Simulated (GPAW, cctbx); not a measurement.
# Bonding in MgB2 as X-rays see it

Question: by how much does bonding change the X-ray structure factors of MgB2, how firmly does DFT give the change, and what does a routine refinement make of it?

**The experiment.** Convergent-beam electron diffraction, converted to X-ray structure factors at zero temperature (L. Wu, Y. Zhu, T. Vogt and co-workers, arXiv:cond-mat/0210107 (2002)). Static X-ray structure factors in e per cell: 001 2.17 ± 0.03, 100 5.61 ± 0.08, 101 10.88 ± 0.15, 002 11.8 ± 0.15.

The cell is fixed at the measured lattice constants. All numbers below are calculated, apart from the measured values cited.

Structure: P6/mmm (no. 191), a = 3.0860 Å, b = 3.0860 Å, c = 3.5210 Å, α = 90.00°, β = 90.00°, γ = 120.00°.

```
atom  mult.    x    y    z
 Mg1      1    0    0    0
  B1      2  1/3  2/3  1/2
```

**1. Density and charge transfer**

X-rays see the whole electron density, so the PAW density is rebuilt with its core regions. Subtracting spherical free atoms from the same code cancels the cores and leaves the deformation density Δρ, the part due to bonding.

Settings: PBE, 700 eV, 15×15×11 k-points (along the axes of the calculation cell), Fermi–Dirac width 0.05 eV; primitive cell of 3 atoms.

```console
$ OMP_NUM_THREADS=1 mpirun -n 4 gpaw python run.py > gpaw.log
```

```text
|iter:   1|       0s |  -16.860986 | +0.25 |       |
|iter:   2|       2s |  -16.590007 | -1.90 | -0.95 |
|iter:   3|       4s |  -15.418537 | -0.81 | -0.99 |
...
|iter:   6|       9s |  -15.415787c| -4.69 | -2.99 |
|iter:   7|      10s |  -15.415792c| -5.88 | -3.59 |
|iter:   8|      12s |  -15.415791c| -7.63c| -4.38c|
```

```text
grid (40, 40, 48)  electrons 22.000  moved by bonding 0.560 e
deformation density beyond 0.5 A of the nuclei: max 0.222, min -0.077 e/A^3
atom        x       y       z   Voronoi charge  moment
Mg1    0.0000  0.0000  0.0000      0.420       0.00
B 2    0.3333  0.6667  0.5000     -0.210       0.00
B 3    0.6667  0.3333  0.5000     -0.210       0.00
mean inner potential of superposed free atoms 17.725 V
total magnetic moment 0.000 muB
```

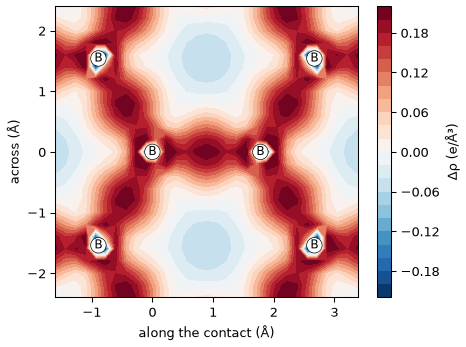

Deformation density in a plane through the shortest contact of the B atom at the origin; red gains electrons, blue loses them.

B gains most (-0.21 e) and Mg loses most (+0.42 e), as electronegativity suggests. Such charges fall far short of formal ones, since overlapping free atoms already put density on their neighbours. Along the shortest contact from the B atom at the map's origin, B–B at 1.78 Å, Δρ is +0.22 e/Å³ at the midpoint: a bond charge, the mark of covalency. At the midpoints of other shortest contacts it is -0.01 (Mg–B, 2.50 Å) and -0.03 (Mg–Mg, 3.09 Å) e/Å³. Point values carry grid noise of about 0.01 e/Å³. The run needed 8 iterations, 21 s on 4 cores of Arm Neoverse N1 (shared host), peak memory 0.72 GiB.

**2. From the density to structure factors**

The Fourier components of Δρ, added to those of the free atoms, give the static X-ray structure factors; the Mott–Bethe relation turns them into the Fourier components V of the potential that fast electrons feel.

```text
static structure factors of the conventional cell: F in electrons, V (Mott-Bethe) in volts
   h  k  l      d  |F| table  |F| free   |F| DFT   change   |V| free  |V| DFT  change %
   0  0  1  3.5210     2.784     2.811     2.199   -0.612     1.587    0.389    -75.5
   1  0  0  2.6726     6.079     6.069     5.797   -0.272     1.050    1.356     29.2
   1  0  1  2.1288    10.649    10.636    10.756    0.120     4.552    4.466     -1.9
   0  0  2  1.7605    11.759    11.746    11.886    0.141     5.016    4.948     -1.4
   1  1  0  1.5430    10.905    10.887    10.760   -0.126     4.176    4.224      1.1
   1  0  2  1.4702     5.113     5.082     5.046   -0.035     0.654    0.667      1.8
   1  1  1  1.4133     3.195     3.162     3.262    0.100     0.366    0.398      8.6
   2  0  0  1.3363     4.780     4.751     4.942    0.191     0.634    0.580     -8.5
   2  0  1  1.2493     7.873     7.846     7.753   -0.093     2.255    2.278      1.0
   0  0  3  1.1737     2.613     2.593     2.475   -0.119     0.129    0.103    -20.0
   1  1  2  1.1604     9.074     9.045     9.088    0.043     2.753    2.744     -0.3
   1  0  3  1.0746     6.995     6.971     7.025    0.055     1.828    1.818     -0.5
```

The largest X-ray change is -0.61 e on 001, 21.8 % of |F|. For electrons V goes as (Z − F)/g², so a change of F counts against Z − F, which is small at low angle and wherever the atoms' terms cancel: |V| of 001 moves by -75.5 % (1.59 to 0.39 V) against -21.8 % in |F|. These compare absolute values; so weak a component may also change sign. The last three rows change by 0.12 e or less, against 0.61 e at the top: the effect is concentrated at low angle. The tabulated Hartree–Fock atoms differ from the free DFT atoms by up to 0.03 e, so the choice of reference atom matters too.

Against the measurement (e per cell):

| hkl | measured | s.u. | free atoms | PBE | error |
| --- | --- | --- | --- | --- | --- |
| 001 | 2.17 | 0.03 | 2.811 | 2.199 | +0.029 |
| 100 | 5.61 | 0.08 | 6.069 | 5.797 | +0.187 |
| 101 | 10.88 | 0.15 | 10.636 | 10.756 | -0.124 |
| 002 | 11.8 | 0.15 | 11.746 | 11.886 | +0.086 |

R = Σ|ΔF|/ΣF goes from 4.59 % for free atoms to 1.40 % with bonding; the worst miss is 100, +0.187 e, 2.3 s.u.

**3. Which functional?**

The same geometry is run with other functionals, to see whether the bonding signal is larger than the spread between approximations. Free atoms are LDA for LDA and PBE otherwise; meta-GGAs and hybrids keep PBE cores. Any other changed setting is in the row's label.

```csv
run,ΔF 001 (e),ΔF 100 (e),ΔF 200 (e),q(B) (e),moved (e),R vs measured (%),time
PBE,-0.612,-0.272,+0.191,-0.210,0.560,1.40,21 s
LDA,-0.626,-0.276,+0.186,-0.212,0.565,1.46,21 s
RPBE,-0.614,-0.273,+0.202,-0.215,0.558,1.38,22 s
revPBE,-0.613,-0.273,+0.199,-0.214,0.559,1.38,22 s
SCAN,-0.630,-0.276,+0.244,-0.218,0.606,1.39,61 s
r2SCAN,-0.633,-0.279,+0.220,-0.226,0.594,1.23,55 s
```

At the base's settings ΔF(001) spans -0.633 to -0.612 e, a spread of 3 % of the PBE value; over the three listed reflections the spread is at most 30 %, so the sign holds and the size hangs on the functional. Against experiment the order is r2SCAN (1.23 %), RPBE (1.38 %), revPBE (1.38 %) and SCAN (1.39 %), last LDA (1.46 %). The mean s.u. is 1.35 % on the same scale. Times are from shared hosts.

**4. Refining ordinary atoms against data with bonding**

Routine crystallography fits spherical atoms. To see the bias, intensities are simulated from tabulated atoms plus the DFT change ΔF, so that bonding alone can misfit (1906 reflections of the full sphere, merged to the counts below, to 0.4 Å, 1 % proportional noise plus counting noise, assumed isotropic U as listed, Δρ smeared by the mean U) and refined with cctbx over different ranges.

```csv
range,data,R1,GooF,U Mg1 (true 0.0061),U B1 (true 0.0075),largest shift (Å),"Δρ max, min (e/Å³)"
all data,127,0.0107,3.29,0.0061,0.0077,0.0000,"0.22, -0.12"
"low resolution, d > 0.84",21,0.0195,7.99,0.0059,0.0073,0.0000,"0.23, -0.08"
"high order, d < 0.75",100,0.0042,0.96,0.0060,0.0076,0.0000,"0.05, -0.04"
"occupancies free, d > 0.7",33,0.0139,6.10,0.0062,0.0085,0.0000,"0.23, -0.12"
```

With all data GooF is 3.29, so the misfit of spherical atoms stands above the noise; the top residual peak lies 0.89 Å from B and 0.89 Å from B, between them. No U is off by more than 3 s.u. at low resolution. Symmetry fixes every coordinate, so the shifts are zero by construction. With Mg1 held at 1 and the scale free, the other occupancies refine to B1 1.024(0.013), within three s.u. of full.

**5. Answer**

Bonding moves 0.56 e in the primitive cell of MgB2 and changes the structure factors of the conventional cell in the table above by at most 0.61 e (001, 21.8 %). That takes R against the measured values from 4.59 to 1.40 %, though 002 gets worse. The shortest bond, B–B, has Δρ = +0.22 e/Å³ at its midpoint, a covalent bond charge. At the base's settings ΔF(001) spans -0.633 to -0.612 e, a spread of 3 % of the PBE value; over the three listed reflections the spread is at most 30 %, so the sign holds and the size hangs on the functional. With all data GooF is 3.29, so the misfit of spherical atoms stands above the noise. Limits: static density, frozen cores, no spin–orbit coupling.

[Outputs are excerpts: Python notices, other lines and further rows are left out; steps that failed or that the build refused (PBEsol, TPSS) are not shown.]

[Logs are printed without paths, hosts, clocks, repeated set-up lines and the standing remarks that a program may print on its own settings, such as how far it seeks lower states.]
